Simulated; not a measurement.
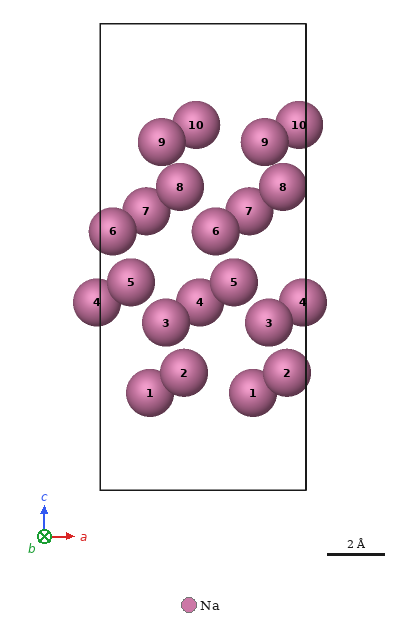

The structure as given in the input (spheres-only view of the 2 × 1 repeat of the cell, with the vacuum cut short, along the b axis; atoms are numbered from 1 in the order of the input).

**Single-point calculation of Na**

The run: single-point calculation of Na (slab, 10 atoms in the cell). Method and program: DFT PBEsol, scalar-relativistic, plane waves, PAW, no spin polarisation.

The structure derives from a Materials Project entry. It belongs to a series of runs on one base structure; here: clean surface. Figures and captions count atoms from 1; the log counts them from 0 in places.

**Input file**
```yaml
crystal:
  lattice:
    - [3.69667009, 0.0, 0.0]
    - [-1.8163384, 9.42831007, 0.0]
    - [0.0, 0.0, 27.56775566]
  atoms:
    - { symbol: Na, position: [0.48507404, 0.96055424, 0.3264683608] }
    - { symbol: Na, position: [0.81480778, 0.61845691, 0.3521990606] }
    - { symbol: Na, position: [0.64041434, 0.26320581, 0.4164254304] }
    - { symbol: Na, position: [0.97014808, 0.92110848, 0.4421561203] }
    - { symbol: Na, position: [0.29988183, 0.57901116, 0.4678868101] }
    - { symbol: Na, position: [0.122966332, 0.2216719855, 0.532965207] }
    - { symbol: Na, position: [0.4493270938, 0.8736978217, 0.5587349405] }
    - { symbol: Na, position: [0.7759245846, 0.5306719069, 0.5899507938] }
    - { symbol: Na, position: [0.5993929946, 0.1703096091, 0.6472314873] }
    - { symbol: Na, position: [0.9332231813, 0.8340000709, 0.6691603463] }
basis:
  ecutwfc: 420.0
  fft_grid_basis: typed
kpoints:
  mp_grid: { grid: [16, 7, 1] }
hamiltonian:
  xc: pbesol
  pseudopotentials: { kind: paw }
scf:
  occupations: { method: gaussian, width: 0.1 }
output:
  forces: true
  eigenvalues: true
  band_densities:
    - { e_range: [-2.0, -1.0] }
    - { e_range: [-1.0, -0.5] }
    - { e_range: [-0.5, -0.25] }
    - { e_range: [-0.25, 0.0] }
    - { e_range: [0.0, 0.25] }
    - { e_range: [0.25, 0.5] }
    - { e_range: [0.5, 1.0] }
    - { e_range: [1.0, 1.5] }
  band_residual_tolerance: 1.0e-05
  write_potential: true
  elf: true
  write_density: true
  volumetric_format: npy
efield:
  axis: 3
  dipole_correction: true
  ramp_width: 0.04
checkpoint:
  read: start.run
  write: ck
  compress: false
  write_wavefunctions: false
  write_every: 100000
```

Run as:
```bash
dft run input.yaml --threads 1 --pin off --max-ram 2211MiB --backend cpu --events-out ev --progress --plain --runs-dir out
```

**Log**
```
Engine: dft, aarch64-unknown-linux-gnu
Pseudopotentials: kind: paw
Pseudopotential: Na, paw, valence charge 9, recommended cutoff 420 eV (normal), Na.paw
Functional definition: PBEsol
  exchange = pbesol_x
  correlation = pbesol_c
Crystal: 10 atoms, lattice volume = 960.829 Å³
Basis set: ecut = 420 eV, 18739 PW (Γ), exchange–correlation on 50×144×384 points (8 copies of the dense FFT grid, shifted against one another)
Bands: 55, of which v1, the nominal top of the filled ones, is band 45 counted from 1 (44 counted from 0)
Symmetry: 1 space group operations
Space group: P1 (ITA 1), of the structure as read, at distance tolerance 9.9e-5 Å
k-points: 57 of 112 (time reversal used)
Non-local potential: Na, projectors of the file, l = 0: 3, l = 1: 2, l = 2: 1
PAW form: soft (Blöchl's): semilocal exchange-correlation on the pseudo side does not see the compensation charge
PAW frozen core: Na, regenerated for the run's functional, and the local potential with it (the file was generated under x = pbe(κ = 0.804, μ = 0.2195149727645171), c = pbe(β = 0.06672455060314922))
PAW one-centre angular grid: Na, 110 points (default); XC on 64 Gauss nodes
Initial density: read from a saved state, or passed on in memory by an earlier SCF of this step, an earlier step, the calling program or the single point that the run made first
Stability of the state it starts from, as read at its close in the unpolarized treatment: not read negative (Ritz values of 1 − χ₀K, real part plus size of imaginary part, from 1.1 to 1.8, by its mixing steps under no symmetry)
Initial wavefunctions: pseudopotential atomic-orbital guess
Functional: x = pbesol(κ = 0.804, μ = 0.12345679012345678), c = pbesol(β = 0.046)
iter 1 solved again at ethr=4.56e-5 eV; its pass at ethr=3.10e-3 eV (dr2=4.10e-2 eV) is discarded
SCF iter   1: F=—  HF=-14757.525890 eV  |F-HF|=—  |Δ(HF+E_count)|=         —  Δρ=4.30e-4  dr2=4.43e-2  ethr=4.56e-5  p=-0.002 e·Å  D=-4.62e-4 V/Å  ΔV_dip=0.01 eV  dr2_dipole=3.06e-4  V_vac-E_F(+/−)=2.76/2.74 eV  ⟨swp⟩=2.0  Hψ=19253  notcnv=0
efield: sawtooth ramp at fractional position 0.9800 (handed on by an earlier solve), width 0.0400; the density the first Hamiltonian is built on has a dipole p = -0.002 e·Å; the dipole correction subtracts the counter field D = -4.62e-4 V/Å, which shifts the + side's vacuum level by +0.01 eV against the − side's; the planar-averaged density in the ramp window peaks in size at 1.6e-6 e/Å³
preconditioner: auto → LDOS  [metal: Δε(μ)=0.005 eV  Ē_g=2.708 eV  σ=0.100 eV  W_gap=0.03  n_scr=88 (ndim 8)  ℏωp=3.8 eV  f_vac=0.551  D(μ)=6.58/eV (n_scr^D=22)  β→1.0]
SCF iter   2: F=—  HF=-14757.520676 eV  |F-HF|=—  |Δ(HF+E_count)|=   5.21e-3  Δρ=1.30e-4  dr2=1.17e-3  ethr=4.56e-5  p=-0.003 e·Å  D=-4.83e-4 V/Å  ΔV_dip=0.01 eV  dr2_dipole=1.28e-5  V_vac-E_F(+/−)=2.75/2.73 eV  ⟨swp⟩=2.0  Hψ=3271  notcnv=0
SCF iter   3: F=—  HF=-14757.520667 eV  |F-HF|=—  |Δ(HF+E_count)|=   8.77e-6  Δρ=4.10e-5  dr2=7.94e-5  ethr=1.30e-6  p=-0.003 e·Å  D=-4.94e-4 V/Å  ΔV_dip=0.01 eV  dr2_dipole=9.86e-8  V_vac-E_F(+/−)=2.75/2.74 eV  ⟨swp⟩=1.9  Hψ=3355  notcnv=0
SCF iter   4: F=—  HF=-14757.520689 eV  |F-HF|=—  |Δ(HF+E_count)|=   2.25e-5  Δρ=2.10e-5  dr2=5.28e-6  ethr=8.83e-8  p=-0.003 e·Å  D=-4.83e-4 V/Å  ΔV_dip=0.01 eV  dr2_dipole=1.03e-8  V_vac-E_F(+/−)=2.75/2.74 eV  ⟨swp⟩=3.0  Hψ=5588  notcnv=0
SCF iter   5: F=—  HF=-14757.520689 eV  |F-HF|=—  |Δ(HF+E_count)|=   7.85e-8  Δρ=1.21e-5  dr2=1.15e-6  ethr=5.87e-9  p=-0.003 e·Å  D=-4.77e-4 V/Å  ΔV_dip=0.01 eV  dr2_dipole=6.76e-10  V_vac-E_F(+/−)=2.75/2.74 eV  ⟨swp⟩=2.0  Hψ=5713  notcnv=0
SCF iter   6: F=-14757.520689 eV  HF=-14757.520689 eV  |F-HF|=4.68e-8  |Δ(HF+E_count)|=   3.55e-7  Δρ=1.38e-6  dr2=8.68e-8  ethr=1.11e-10  p=-0.003 e·Å  D=-4.74e-4 V/Å  ΔV_dip=0.01 eV  dr2_dipole=1.90e-12  V_vac-E_F(+/−)=2.75/2.74 eV  ⟨swp⟩=26.7  Hψ=30177  notcnv=0
SCF 1 converged in 6 iterations: F = -14757.520689 eV  dr2 = 8.68e-8
  greatest PAW one-centre occupation: 0.999 electrons in one spin orbital (limit 2), on the Na atom at site 9 (counted from 0), in its partial waves of l = 0
NSCF: frozen V_eff on 28 k-points
efield: sawtooth ramp at fractional position 0.9800 (kept from the solve that this one continues, or follows in the run), width 0.0400; the density the first Hamiltonian is built on has a dipole p = -0.003 e·Å; the dipole correction subtracts the counter field D = -4.74e-4 V/Å, which shifts the + side's vacuum level by +0.01 eV against the − side's; the planar-averaged density in the ramp window peaks in size at 1.6e-6 e/Å³
WARN: The output density's exchange-correlation potential varies sharply where the density is thin. Do not read a vacuum level from v_tot or v_xc, or from such a field of the output density. On a cell that repeats whose density bears no net charge and no dipole along the vacuum's axis use v_es (v_loc + v_h of the components); under efield.dipole_correction with no amplitude use v_es + v_field, which holds any external_charges[].barrier, or the levels of the report's work_function block, which leave it out; under a non-zero efield.amplitude the vacuum is tilted and has no level; on a cell that repeats and bears such a dipole with no correction it is tilted too, and efield.dipole_correction with no amplitude gives each side of its ramp a level where efield: is served; in a cell that repeats whose density bears a net charge (total_charge, or a fill off its count) it is curved and has none; of a slab under crystal.periodic whose density bears no net charge use v_es, which has a level on each side, short of where the two are joined; of another it falls or rises all the way out and has none; of a slab beside external_charges read slab_vacuum_level instead, which it has where they leave it neutral. The grid or the basis barely resolves most such structure, and the values can differ between equally converged runs; as a rule a tighter scf.convergence.dr2_threshold does not remove it. Where the density itself ripples (under the LDA too) a higher basis.ecutwfc lessens it. The files hold the spikes' plane waves up to the density's cutoff. Files: v_tot_of_output_density and the like, and their columns of v_z.tsv (output.write_potential); v_xc_of_output_density and the like, and their columns of v_comp_z.tsv (output.write_potential_components). Measured: with its Gaussian average of σ = 0.25 Å subtracted twice, the exchange-correlation potential is over 0.1 eV at 125 of the grid points where the equally averaged density (valence and model cores) is under 1e-3 e/Å³, and 0.338 eV at the most among them, at an averaged density of 1.2e-8 e/Å³. The input density's (outcome.potential() and, of a run that writes arrays, v_tot and v_xc) is over 0.1 eV, so measured, at 14 points of its own thin density, 0.203 eV at the most. See output.write_potential in the manual, Limitations
SCF converged after 6 iterations
the last check of whether an eigenvalue changes by more than its tolerance under the output density was not made (no_room)
Free energy (F): -14757.520689 eV
Harris-Foulkes:  -14757.520689 eV  (|F-HF|=4.68e-8)
Internal energy: -14757.487457 eV  (E = F + TS)
E sigma→0 (E₀):  -14757.504073 eV
Entropy (-TS):   -0.033232 eV (-3.323 meV/atom)
Fermi energy:    -0.969076 eV
Dipole field:    D = -0.000475 V/Å  (p = -0.002520 e·Å, saw-weighted, corrected)
Work function:   Φ+ = 2.7544 eV   Φ− = 2.7413 eV
Levels:          The Fermi level and band energies are counted from a zero that moves with the ramp; work functions are not
--- Per-component energies (eV) ---
  E_band       = -2652.792033
  E_kinetic    = 1200.268653
  E_local      = -50691.886057  (includes V_loc(G=0)·N_el)
  E_nonlocal   = 1158.316012
  E_hartree    = 23277.793953
  E_xc         = -374.548580
  E_vxc        = -484.071049  (∫ρ·V_xc dr)
  E_paw        = -2534.645699  (= ΣΔE_a)
  E_vpaw       = -391.054559  (= ΣTr[D̂ρ^β])
  E_aug_tail   = -0.000232  (compensation charges beyond the density's cutoff)
  E_efield     = 0.000001  (sawtooth field / dipole correction)
  E_vefield    = 0.000376  (∫n·V_field dr)
  E_ewald      = 13206.667556
  E_core_change = 0.546938  (= ΣΔE_core)
  E_smearing   = -0.033232  (= −TS)
  E_closure    = 0.000000  (closes the sum)
  Σ components = -14757.520689   (vs F -14757.520689, Δ=0.00e0)
--- Forces (eV/Å), atoms counted from 1 ---
  atom   1  Na     0.00014442    -0.00208482     0.06474517
  atom   2  Na     0.00163861     0.01103700     0.02370950
  atom   3  Na     0.00257422     0.01005319    -0.04554660
  atom   4  Na    -0.00069062     0.00191893    -0.00569919
  atom   5  Na    -0.00283950    -0.02189407     0.04825173
  atom   6  Na    -0.00032826     0.00274802    -0.01663342
  atom   7  Na     0.00027212     0.00236832    -0.04801710
  atom   8  Na    -0.00051564    -0.01921363    -0.02827383
  atom   9  Na    -0.00038514     0.01397223    -0.00949724
  atom  10  Na     0.00012999     0.00109566     0.01696551
  max |Σ_I F_I| component: 4.53e-6 eV/Å
--- Band table (eV; the first three rows and the last of 57) ---
  k-point 0: bands = ["-54.0739", "-54.0327", "-53.9824", "-53.9594", "-53.7943", "-53.7834", "-53.6827", "-53.6753", "-53.6677", "-53.6581", "-26.1652", "-26.1542", "-26.1388", "-26.1268", "-26.1148", "-26.0971", "-26.0738", "-26.0588", "-26.0518", "-26.0506", "-26.0370", "-26.0271", "-25.8823", "-25.8743", "-25.8716", "-25.8652", "-25.8631", "-25.8554", "-25.7696", "-25.7686", "-25.7607", "-25.7594", "-25.7533", "-25.7515", "-25.7508", "-25.7480", "-25.7423", "-25.7412", "-25.7378", "-25.7330", "-3.9661", "-3.3195", "-2.4381", "-2.2490", "-2.1181", "-1.6370", "-1.5666", "-1.0431", "-0.5131", "-0.4832", "-0.0117", "0.5204", "0.6724", "1.2133", "1.5952"]
  k-point 1: bands = ["-54.0739", "-54.0327", "-53.9824", "-53.9594", "-53.7943", "-53.7834", "-53.6827", "-53.6753", "-53.6677", "-53.6581", "-26.1652", "-26.1542", "-26.1388", "-26.1268", "-26.1148", "-26.0971", "-26.0738", "-26.0588", "-26.0518", "-26.0506", "-26.0370", "-26.0271", "-25.8823", "-25.8743", "-25.8716", "-25.8652", "-25.8631", "-25.8554", "-25.7695", "-25.7687", "-25.7606", "-25.7594", "-25.7534", "-25.7514", "-25.7509", "-25.7479", "-25.7423", "-25.7411", "-25.7379", "-25.7330", "-3.9314", "-3.2897", "-2.7158", "-2.2890", "-2.0162", "-1.6926", "-1.2491", "-1.0157", "-0.7823", "-0.1389", "0.0848", "0.2409", "0.9462", "1.2743", "1.4621"]
  k-point 2: bands = ["-54.0739", "-54.0327", "-53.9824", "-53.9594", "-53.7943", "-53.7834", "-53.6827", "-53.6753", "-53.6677", "-53.6581", "-26.1652", "-26.1542", "-26.1388", "-26.1268", "-26.1148", "-26.0971", "-26.0738", "-26.0588", "-26.0518", "-26.0506", "-26.0370", "-26.0271", "-25.8823", "-25.8743", "-25.8716", "-25.8652", "-25.8631", "-25.8554", "-25.7694", "-25.7687", "-25.7605", "-25.7594", "-25.7534", "-25.7514", "-25.7509", "-25.7477", "-25.7423", "-25.7410", "-25.7382", "-25.7330", "-3.8283", "-3.2145", "-3.0658", "-2.3990", "-2.1749", "-1.2948", "-1.1274", "-1.0730", "-0.4276", "-0.1400", "0.0446", "0.5570", "0.9842", "1.0166", "1.2577"]
  k-point 56: bands = ["-54.0732", "-54.0320", "-53.9817", "-53.9587", "-53.7936", "-53.7827", "-53.6819", "-53.6746", "-53.6669", "-53.6574", "-26.1630", "-26.1595", "-26.1520", "-26.1246", "-26.1182", "-26.1124", "-26.0718", "-26.0710", "-26.0570", "-26.0497", "-26.0475", "-26.0353", "-25.8860", "-25.8801", "-25.8765", "-25.8720", "-25.8693", "-25.8607", "-25.7811", "-25.7747", "-25.7674", "-25.7616", "-25.7597", "-25.7589", "-25.7559", "-25.7512", "-25.7505", "-25.7460", "-25.7397", "-25.7371", "-1.1569", "-1.0410", "-0.5581", "-0.4906", "-0.4103", "-0.1403", "0.2087", "0.4003", "0.4573", "0.7111", "1.0330", "1.3528", "1.4158", "1.6251", "1.7484"]
--- Band densities, each state counted as filled ---
  window                                       electrons  max residual (eV)  cut levels
  e_range: [-2, -1]                             3.410714             3.8e-9           0
  e_range: [-1, -0.5]                           2.035714             4.9e-9           0
  e_range: [-0.5, -0.25]                        1.000000             3.7e-9           0
  e_range: [-0.25, 0]                           1.696429             6.2e-9           0
  e_range: [0, 0.25]                            1.107143             3.6e-6           0
  e_range: [0.25, 0.5]                          1.607143             3.5e-6           0
  e_range: [0.5, 1]                             2.803571             3.4e-6           0
  e_range: [1, 1.5]                             4.071429             3.4e-6           0
```

**File band_densities.tsv**
```
# window	n_electrons	max_residual_ev	n_cut_levels
# fermi_ev = -0.969076
# range_zeros_ev = -0.969076
# range_zeros_ev: from where a range's energies are measured, in spin up and in spin down where the run solves two channels
e_range_-2_-1	3.410714	3.755e-9	0
e_range_-1_-0.5	2.035714	4.941e-9	0
e_range_-0.5_-0.25	1.000000	3.717e-9	0
e_range_-0.25_0	1.696429	6.156e-9	0
e_range_0_0.25	1.107143	3.554e-6	0
e_range_0.25_0.5	1.607143	3.499e-6	0
e_range_0.5_1	2.803571	3.384e-6	0
e_range_1_1.5	4.071429	3.421e-6	0
```

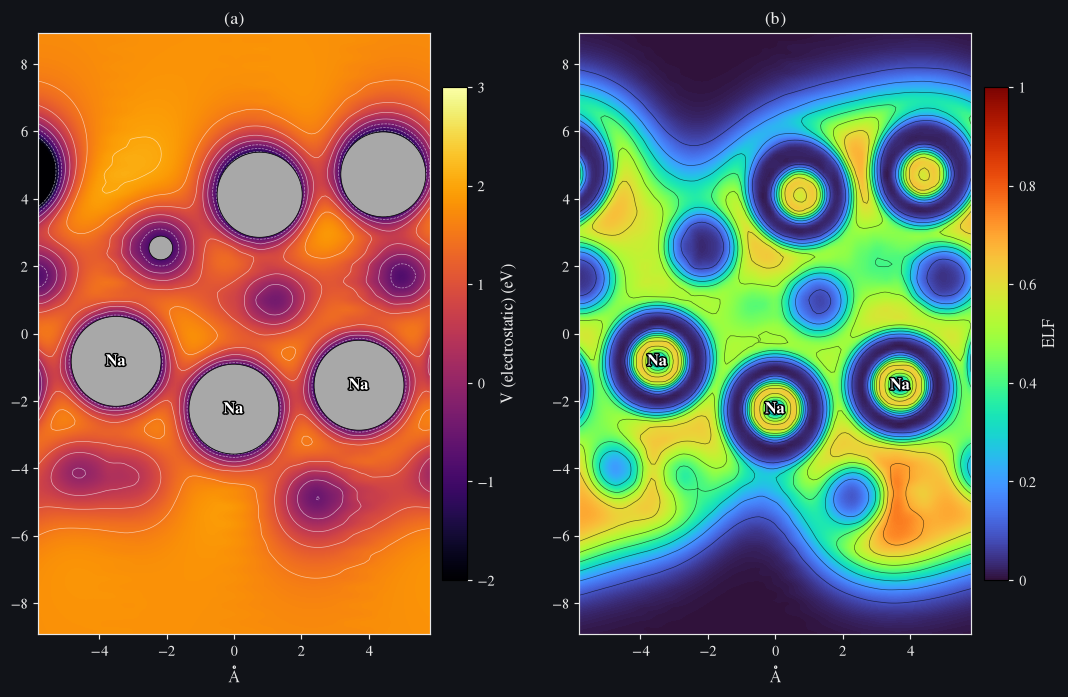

(a) electrostatic potential (local pseudopotential plus Hartree) felt by an electron; (b) ELF on the (110) plane of the calculation cell, a cut from vacuum to vacuum. Grey discs, where drawn, cover atomic cores. Atoms in the plane: Na. Na–Na (3.77 Å): the ELF is about 0.50 at the midpoint, as expected for metallic bonding. The strong features right at Na lie inside the PAW spheres (semicore, d or f shells) and say nothing about bonding. Core electrons are frozen (PAW), so the fields are smoothed inside the atomic spheres.

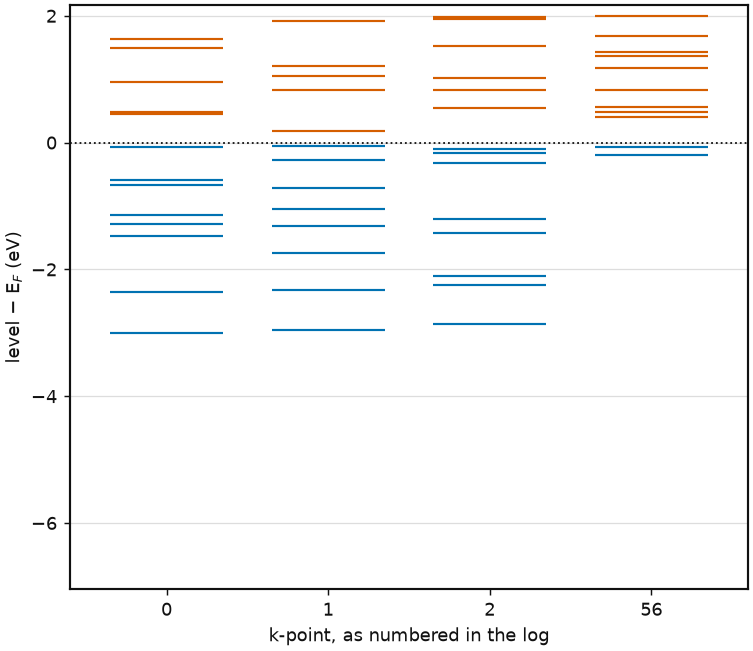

Kohn–Sham levels near the Fermi level (dotted) at the few k-points that the log prints; levels within 0.02 eV of each other stand side by side. The system is metallic on the full mesh.

**Summary**

- outcome: converged
- electrons treated: 90
- free energy: −14757.5207 eV
- work function, top face: 2.75 eV
- work function, bottom face: 2.74 eV
- Fermi energy: −0.969 eV
- gap on the k-point mesh: none (metallic)
- work function (upper face): 2.75 eV
- largest force (length of the vector): 0.065 eV/Å
- hardware: 1 thread of Arm Neoverse N1, 98 GiB of memory available, shared host
- wall time: 18 min
- peak memory: 2 GiB

**Notes**

Notes on the run: the exchange-correlation potential is rough where the density is thin.
